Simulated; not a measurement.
# The substitutional impurity Rb_Al in Al2O3 (R-3c) at charge 0, part 2 of 2

One charge state (0) of a substitutional impurity in Al2O3 (R-3c), run in a cell of 80 host atoms with 1 Al taken out and 1 Rb put in.

Plane-wave PAW DFT, PBEsol; relaxation and single points of a defect supercell.

So far: The structure; Relaxation, PBEsol.

**2. Relaxation, PBEsol (continued)**

Level of this step: plane-wave PAW DFT, PBEsol; relaxation of all atoms of a defect supercell; PAW set soft_1.

The steps of the relaxation:

| step | energy less that of the first step (eV) | largest force component (eV/Å) |
| --- | --- | --- |
| 1 | 0.0000 | 10.4887 |
| 2 | -7.1515 | 4.7645 |
| 3 | -10.2256 | 1.4954 |
| 4 | -11.0817 | 0.6991 |
| 5 | -11.1958 | 0.9255 |
| 6 | -11.2749 | 0.1164 |
| 7 | -11.2783 | 0.0534 |
| 8 | -11.2788 | 0.0280 |
| 9 | -11.2790 | 0.0033 |

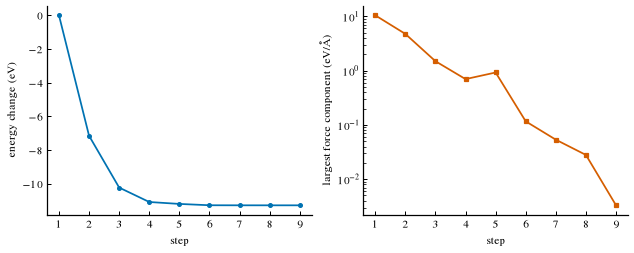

Energy and largest force along the relaxation.

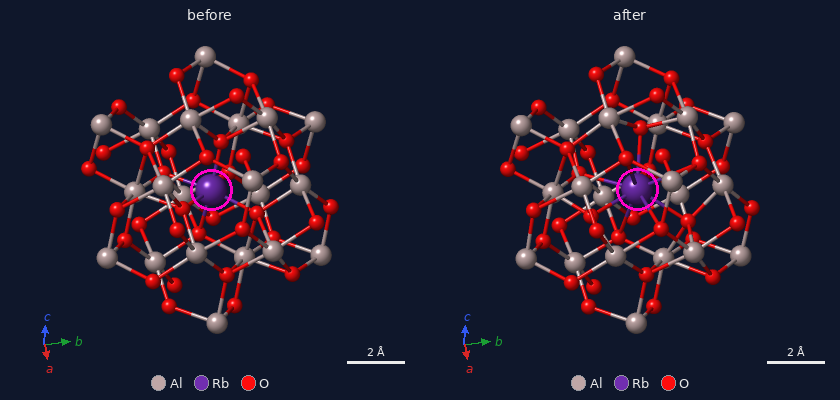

Before and after: the atoms that start within 5 Å of the centre. Rb2, which moves most, is ringed if it is among them.

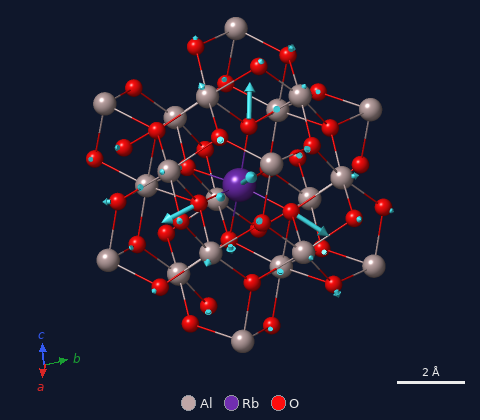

Displacements in the relaxation from the typed sites near the centre, exaggerated, the mean shift taken out; the longest in the cell stands for 0.58 Å.

The atoms that moved most (Å, from the sites as typed, ahead of the random displacement, the mean shift of all atoms taken out):

| atom | dx | dy | dz | length |
| --- | --- | --- | --- | --- |
| Rb2 | 0.000 | 0.000 | 0.582 | 0.582 |
| O26 | -0.236 | 0.449 | 0.014 | 0.508 |
| O20 | -0.271 | -0.429 | 0.014 | 0.508 |
| O49 | 0.507 | -0.020 | 0.014 | 0.508 |
| O47 | 0.007 | 0.109 | -0.103 | 0.150 |
| O25 | -0.098 | -0.048 | -0.103 | 0.150 |
| O18 | 0.091 | -0.061 | -0.103 | 0.150 |
| Al1 | 0.000 | 0.000 | 0.136 | 0.136 |

The largest force component ends at 0.0033 eV/Å, within the tolerance of 0.02 eV/Å. The energy fell by 11.28 eV, counted from the randomly displaced start.

Neighbours of Rb2 at the end:

| atom | distance (Å) |
| --- | --- |
| O26 | 2.185 |
| O20 | 2.185 |
| O49 | 2.185 |
| O25 | 2.546 |
| O47 | 2.546 |
| O18 | 2.546 |
| O38 | 2.857 |
| O65 | 2.858 |
| O57 | 2.858 |

**3. Levels and charges at this geometry**

Defect states can disperse in a cell of this size, so the energy is taken again at a 2×2×2 shifted mesh, on the relaxed structure. This run also reports how far each state near the gap is spread, and the spin density at the nuclei.

The sampling is now a 2×2×2 shifted mesh.

Input file q0_M2.point/input.yaml:

```yaml
crystal:
  checkpoint: "../q0_M2.relax.run"
  host: checkpoint
basis:
  ecutwfc: 420
  xc_grid: 2
hamiltonian:
  xc: pbesol
  pseudopotentials: { kind: paw, paw: { folder: soft_1 }, xc_functional: pbe }
kpoints:
  mp_grid: { grid: [2, 2, 2], shift: [0.5, 0.5, 0.5] }
magnetization:
  spin_polarized: true
  initial_magnetization: 2
  spin_locking: { lock_magnetization: hard }
scf:
  occupations: { method: fermi_dirac, width: 0.01 }
  max_iter: 60
output:
  forces: true
  eigenvalues: true
  charged_corrections:
    epsilon: [3.29, 3.29, 3.26]
    static_epsilon: [9.66, 9.66, 11.75]
    defect_position: [0.426023, 0.426023, 0.426023]
  eigenstates: { localisation: true }
  populations: true
  efg: {}
  band_densities: [{ bands: [v1, v1] }, { bands: [c1, c1] }]
  write_density: true
  write_potential: true
  volumetric_format: npy
  elf: true
checkpoint:
  read: "../q0_M2.relax.run"
  write: "../q0_M2.point.run"
  compress: false
  write_wavefunctions: false
  write_every: 100000
```

Command:

```sh
$ dft run input.yaml --threads 4 --pin off --max-ram 7536MiB --backend cpu --events-out ev --progress --plain --runs-dir out
```

Numbers of over 12 decimals in the logs are rounded to 6 here.

The program printed:

```text
[...]
crystal.checkpoint: the structure is that of <dir>, a `relax` run, at its step 9: its result, under pbesol at a charge of 0 e; 80 atoms read, 0 with a starting moment; crystal.structure_sha256 for this input is
Rb: output.efg is read without spin–orbit coupling, which moves field gradients at and beside such atoms by some per cent and up to a factor of two; PAW files take it under magnetization.noncollinear and magnetization.spin_orbit
[...]
Crystal: 80 atoms, lattice volume = 684.717 Å³
Basis set: ecut = 420 eV, 13355 PW (Γ), exchange–correlation on 144×144×144 points (8 copies of the dense FFT grid, shifted against one another)
Bands: 276, of which v1, the nominal top of the filled ones, is band 195 counted from 1 (194 counted from 0)
Symmetry: 1 space group operations
[...]
k-points: 4 of 8 (time reversal used)
[...]
Stability of the state it starts from, as read at its close in the collinear treatment: not read negative (Ritz values of 1 − χ₀K, real part plus size of imaginary part, from 1.1 to 1.7, by its mixing steps under no symmetry); [...]
Starting moments: Σ|m| = 2 μB on 80 of 80 sites; this step starts from the density that it was given
[...]
iter 1 solved again at ethr=5.76e-6 eV; its pass at ethr=3.10e-3 eV (dr2=2.25e-2 eV) is discarded
[...]
SCF iter   9: F=-46511.257809 eV  HF=-46511.257809 eV  |F-HF|=1.75e-10  |Δ(HF+E_count)|=   1.92e-8  Δρ=6.04e-7 (↑6.04e-7 ↓5.38e-7)  dr2=6.16e-9  dr2_m=3.30e-10  M=2.000 μB ∫|m|=2.124 μB  ethr=1.23e-11  ⟨swp⟩=7.0  Hψ=11208  notcnv=0
SCF 1 converged in 9 iterations: F = -46511.257809 eV  dr2 = 6.16e-9
[...]
SCF converged after 9 iterations
[...]
Magnetization: 2.0000 μB (196.0000 up, 194.0000 down)
Absolute magnetization: 2.1249 μB (∫|ρ↑−ρ↓|, with the PAW one-centre terms)
[...]
Per-site moments (μB) at R_I (Å): [(-0.000442048, 0.784293), (0.166997, 0.901269), (1.1782449034810621e-5, 0.766472), [... 77 left out ...]
Free energy (F): -46511.257809 eV
[...]
Internal energy: -46511.257809 eV  (E = F + TS)
E sigma→0 (E₀):  -46511.257809 eV
Entropy (-TS):   -0.000000 eV (-0.000 meV/atom)
Fermi energy:    8.399494 (↑ 11.166965, ↓ 8.399453) eV
[...]
--- Forces (eV/Å), atoms counted from 1 ---
  atom   1  Al     0.00010527     0.00082935    -0.00657836
  atom   2  Rb     0.00236734    -0.00129088    -0.03413012
  [... 15 atoms left out ...]
  atom  18  O     -0.02940588     0.02094075    -0.01024711
  [... 1 atom left out ...]
  atom  20  O      0.11056360     0.12106734    -0.00399548
  [... 4 atoms left out ...]
  atom  25  O      0.03267084     0.01387309    -0.00918658
  atom  26  O      0.04957943    -0.15536454    -0.00348690
  [... 6 atoms left out ...]
  atom  33  Al    -0.06145512    -0.04934563     0.04953059
  [... 13 atoms left out ...]
  atom  47  O     -0.00170000    -0.03581499    -0.00955545
  [... 1 atom left out ...]
  atom  49  O     -0.15957058     0.03439533    -0.00403131
  [... 3 atoms left out ...]
  atom  53  Al     0.07217881    -0.02792584     0.04882362
  [... 27 atoms left out ...]
  max |Σ_I F_I| component: 4.89e-6 eV/Å
--- PAW observables at the nuclei: V_zz in 10²¹ V/m², potentials from the cell's mean, atoms counted from 1 ---
  atom   1  Al V_zz =    +0.367937   η = 0.0031   by run symmetry: allowed
            electrostatic potential = -1232.147112 V   contact ρ = 10081.459997 e/Å³   contact ρ_s (e/Å³): all electrons -0.020725, valence -0.021076
  atom   2  Rb V_zz =   -15.353035   η = 0.0003   by run symmetry: allowed
[...]
atom  18  O  V_zz =    -4.303486   η = 0.7618   by run symmetry: allowed
[...]
atom  20  O  V_zz =    +4.538343   η = 0.8436   by run symmetry: allowed
[...]
atom  25  O  V_zz =    -4.303195   η = 0.7615   by run symmetry: allowed
[...]
atom  26  O  V_zz =    +4.539717   η = 0.8432   by run symmetry: allowed
[...]
atom  33  Al V_zz =    +1.017302   η = 0.3876   by run symmetry: allowed
[...]
atom  47  O  V_zz =    -4.304222   η = 0.7613   by run symmetry: allowed
[...]
atom  49  O  V_zz =    +4.531684   η = 0.8445   by run symmetry: allowed
[...]
atom  53  Al V_zz =    +1.017416   η = 0.3869   by run symmetry: allowed
[...]
--- Band table (eV; the first three rows and the last of 8) ---
[...]
[... further k-points left out ...]
--- Löwdin populations: 80 sites ---
  site symbol       q [e]    m [muB]
     0     Al      1.7809    -0.0023
     1     Rb      7.7647     0.1860
  [... 15 atoms left out ...]
    17      O      6.8099     0.0517
  [... 1 atom left out ...]
    19      O      6.6905     0.3794
  [... 4 atoms left out ...]
    24      O      6.8100     0.0517
    25      O      6.6905     0.3794
  [... 6 atoms left out ...]
    32     Al      1.7664    -0.0072
  [... 13 atoms left out ...]
    46      O      6.8099     0.0517
  [... 1 atom left out ...]
    48      O      6.6906     0.3792
  [... 3 atoms left out ...]
    52     Al      1.7664    -0.0072
  [... 27 atoms left out ...]
  spilling = 0.008001 (of n_electrons = 390.000000)
--- Band densities, each state counted as filled ---
  window                                       electrons  max residual (eV)  cut levels
  bands: [v1, v1]                    1.000000 + 1.000000             7.3e-5           0
  bands: [c1, c1]                    1.000000 + 1.000000             6.7e-5           0
```

Run time: 2.2 min. Hardware: 4 threads of Arm Neoverse V2, shared host; peak memory 4 GiB; 8.2 min of CPU time.

The column dr2 measures how far the density is from self-consistency, as an energy; F and HF (Harris–Foulkes) agree once it is small.

Under PBEsol at a 2×2×2 shifted mesh the largest force component on this structure is 0.17 eV/Å, so it isn't at rest in these settings.

States next to the filling edge at the first k-point, on the run's own zero (eigenstates.tsv). The participation number counts the atoms that a state is spread over, of 80; bands count from 0.

| spin | band | energy (eV) | occupation | participation | largest share on | share |
| --- | --- | --- | --- | --- | --- | --- |
| down | 188 | 7.566 | 1.00 | 47.8 | O10 | 0.03 |
| down | 189 | 7.584 | 1.00 | 34.2 | O10 | 0.06 |
| down | 190 | 7.708 | 1.00 | 13.7 | O26 | 0.14 |
| down | 191 | 7.846 | 1.00 | 12.1 | O25 | 0.16 |
| down | 192 | 7.915 | 1.00 | 11.0 | O18 | 0.17 |
| down | 193 | 8.022 | 1.00 | 9.9 | O18 | 0.17 |
| down | 194 | 8.847 | 0.00 | 8.9 | O49 | 0.17 |
| down | 195 | 8.860 | 0.00 | 9.1 | O26 | 0.17 |
| down | 196 | 14.159 | 0.00 | 77.1 | O38 | 0.02 |
| down | 197 | 15.618 | 0.00 | 77.1 | O16 | 0.02 |
| down | 198 | 16.491 | 0.00 | 59.0 | Rb2 | 0.03 |
| up | 190 | 7.539 | 1.00 | 40.9 | O10 | 0.04 |
| up | 191 | 7.714 | 1.00 | 27.9 | O25 | 0.08 |
| up | 192 | 7.758 | 1.00 | 20.3 | O18 | 0.10 |
| up | 193 | 7.907 | 1.00 | 9.0 | O18 | 0.19 |
| up | 194 | 8.179 | 1.00 | 14.7 | O49 | 0.10 |
| up | 195 | 8.191 | 1.00 | 14.4 | O26 | 0.11 |
| up | 196 | 14.140 | 0.00 | 77.2 | O38 | 0.02 |
| up | 197 | 15.600 | 0.00 | 77.2 | O16 | 0.02 |
| up | 198 | 16.477 | 0.00 | 58.8 | Rb2 | 0.03 |
| up | 199 | 16.654 | 0.00 | 47.8 | Rb2 | 0.05 |
| up | 200 | 16.657 | 0.00 | 49.6 | Rb2 | 0.06 |

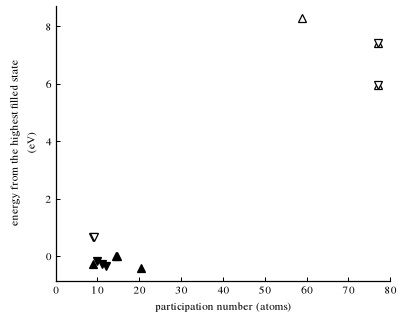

States next to the filling edge at the first k-point: energy against spread. Filled marks are occupied, open marks empty; triangles up and down are the spins.

Under PBEsol at the first k-point of a 2×2×2 shifted mesh, the highest filled state is spin up, spread over 14 of 80 atoms, and the lowest empty one, 0.66 eV above it, is spin down, spread over 9 of 80 atoms.

Valence electrons by atom (Löwdin), nearest atoms first, with the excess over far atoms of the same element, which can also hold differences between inequivalent host sites (the log counts sites from 0):

| atom | distance from the centre (Å) | electrons | excess |
| --- | --- | --- | --- |
| Rb2 | 0.59 | 7.765 | - |
| O18 | 2.11 | 6.810 | 0.036 |
| O47 | 2.11 | 6.810 | 0.036 |
| O25 | 2.12 | 6.810 | 0.036 |
| O49 | 2.33 | 6.691 | -0.083 |
| O20 | 2.33 | 6.691 | -0.083 |
| O26 | 2.34 | 6.690 | -0.083 |
| Al1 | 2.52 | 1.781 | 0.039 |

The largest moments in the atoms' spheres: O26 0.32, O20 0.32, O49 0.32, Rb2 0.17, O79 0.13, O76 0.13 μB.

Isotropic hyperfine couplings from the contact spin densities (Fermi contact term with core polarisation, no dipolar part), the largest:

| atom | isotope | distance from the centre (Å) | contact spin density (e/Å³) | A (MHz) |
| --- | --- | --- | --- | --- |
| Rb2 | 85Rb | 0.59 | -0.295 | -9.5 |
| O76 | 17O | 4.26 | 0.196 | -8.8 |
| O79 | 17O | 4.27 | 0.196 | -8.8 |
| O80 | 17O | 4.26 | 0.196 | -8.8 |
| O26 | 17O | 2.34 | 0.175 | -7.9 |
| O20 | 17O | 2.33 | 0.175 | -7.9 |
| O49 | 17O | 2.33 | 0.175 | -7.8 |
| Al64 | 27Al | 3.57 | -0.0653 | -5.6 |
| Al34 | 27Al | 3.57 | -0.0653 | -5.6 |
| Al54 | 27Al | 3.56 | -0.0653 | -5.6 |

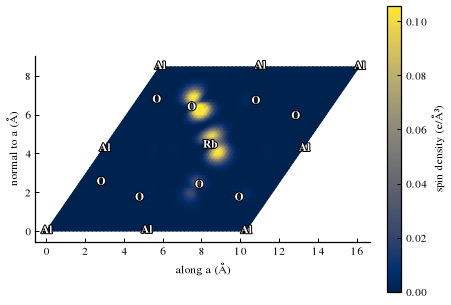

Spin density in the ac plane at fractional y = 0.426, through the centre, with atoms of Rb and O and Al within 0.45 Å of it.

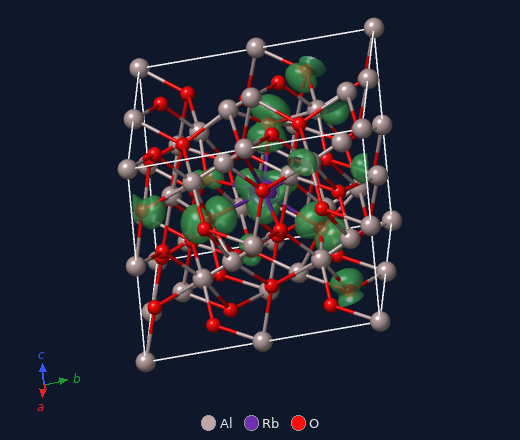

Surface of spin density = 0.039 e/Å³, which holds about 70 % of the integral of its size. Bonds to atoms that aren't drawn are left out.

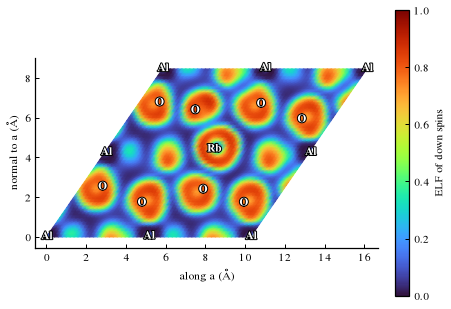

ELF of down spins in the ac plane at fractional y = 0.426, through the centre, with atoms of Rb and O and Al within 0.45 Å of it. It is the smooth field of the valence electrons, not physical close to the nuclei.

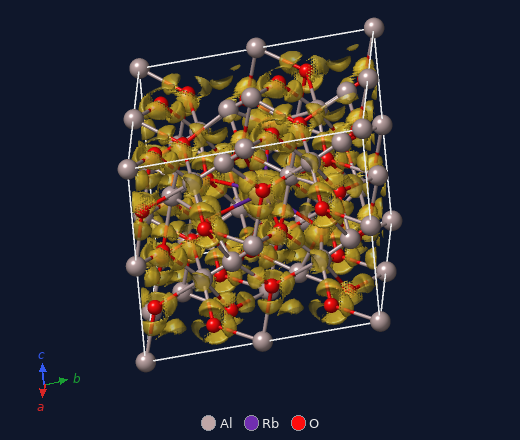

Surface of ELF of down spins = 0.82. Bonds to atoms that aren't drawn are left out.

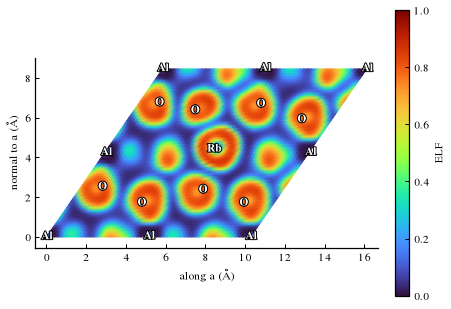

ELF in the ac plane at fractional y = 0.426, through the centre, with atoms of Rb and O and Al within 0.45 Å of it. It is the smooth field of the valence electrons, not physical close to the nuclei.

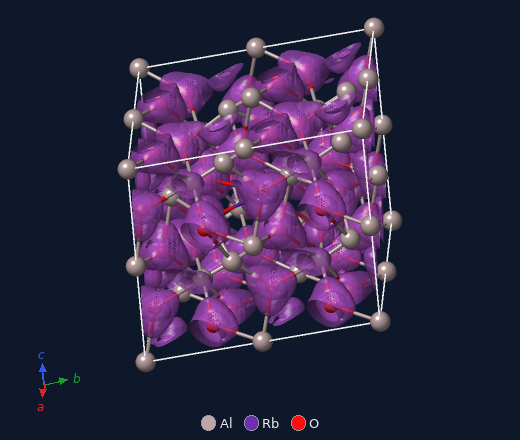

Surface of ELF = 0.79. Bonds to atoms that aren't drawn are left out.

From the caveats of place-levels on the PBEsol run of this state at a 2×2×2 shifted mesh, each cut to its opening words:

- charge 0 (2 μB): its alignment with the host at atomic sites is doubtful: the mean over the far sites moves by -0.0982 eV from their farther parts to their nearer, more than [...]
- charge 0 (2 μB): its displacements don't fall off away from the defect: farther atoms stand 0.023 Å off the host's places

**4. What came out**

```json
{
  "charge": "0",
  "total moment": "2.00 μB, locked in the input",
  "energy gained in the first finished relaxation of this state as set up": "11.28 eV, from the randomly displaced start",
  "largest displacement from the ideal sites": "0.58 Å",
  "neighbours of Rb2": "O 2.18, O 2.18, O 2.19, O 2.55, O 2.55, O 2.55 Å",
  "move of Rb2 off its site": "0.58 Å",
  "highest filled state at the first k-point": "spin up, spread over 14 of 80 atoms",
  "lowest empty state at the first k-point": "0.66 eV above it, spin down, spread over 9 of 80 atoms",
  "largest moment in an atom's sphere": "0.32 μB on O26; 2 others come within a tenth of that"
}
```

**Reading.** At charge 0 the cell relaxes by 11.28 eV from its start (a figure that depends in part on that start) in its first finished relaxation; after the last one (PBEsol) atoms stand up to 0.58 Å from the ideal sites; at the first k-point the highest filled state is spread over 14 of 80 atoms and the lowest empty one lies 0.66 eV above it. place-levels (PBEsol) holds charge 0 at 2 μB (lowest) and 0 μB (0.22 eV over the lowest), and puts (+1/0) at 0.37 eV and (0/−1) at 1.29 eV above the valence top, with a gap of 6.04 eV. The energy fell by 11.279 eV from the randomly displaced start; against the sites as typed, Rb2 ends farthest off, by 0.58 Å, once the mean shift is taken out. Keep in mind: PBEsol makes the gap too small and tends to spread out bound carriers; force components of up to 0.17 eV/Å remain in a run at the final settings.

[Logs are printed without paths, hosts, clocks, repeated set-up lines and the standing remarks that a program may print on its own settings, such as how far it seeks lower states.]

[Hosts, paths, dates, database ids (printed as entryN), source tags and the programs' standing remarks are cut or masked in the printed files.]

[A defect's name tells the site on which it was built; relaxed atoms can leave that site.]

[For some hosts the program warned that the k-mesh of the response run may be too coarse for force constants and the static dielectric constant; such warnings are not shown here.]
